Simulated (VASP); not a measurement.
# Bands of Cu₂O along high-symmetry lines, by element

Cuprite (Cu₂O) (space group Pn3̄m, No. 224), with a = 4.232 Å. A PBEsol calculation by VASP (6 × 6 × 6 k-points). The size of the dots shows how much of each state lies on each element, as shares of the weight projected on atoms.

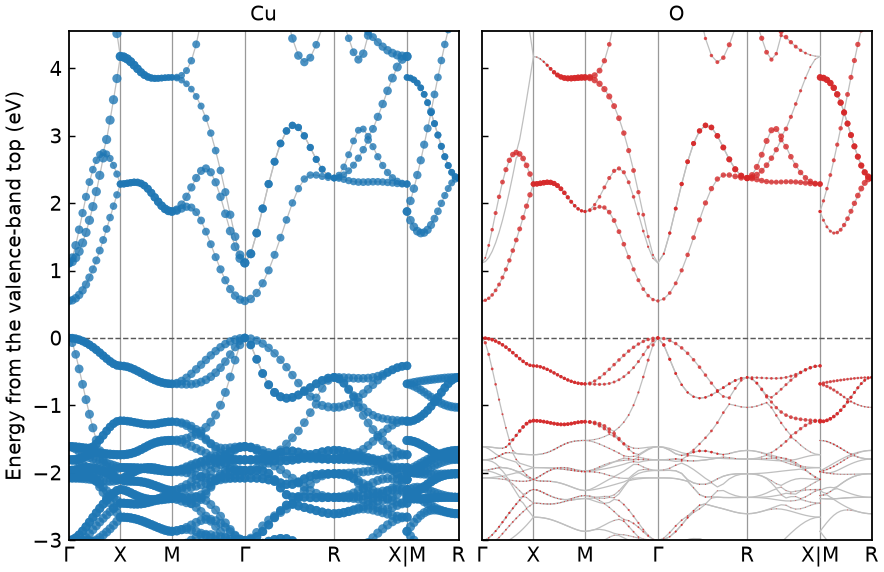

At the valence-band top, at Γ, 86 % of the weight lies on Cu and 14 % on O. At the conduction-band bottom, at Γ, 87 % of the weight lies on Cu and 13 % on O. Both band edges lie at Γ on this path. The smallest gap on the path, 0.55 eV, is a vertical one to within 0.01 eV. Gaps from PBEsol tend to fall short of measured ones, often by a third or more.

Cost of the run (VASP, SCF and bands, PBEsol, Cu2O, 6 atoms, k-mesh 6×6×6, cutoff 520 eV): 62 s of wall time on 4 MPI ranks of AMD EPYC 7R43 (Zen 3), shared host.
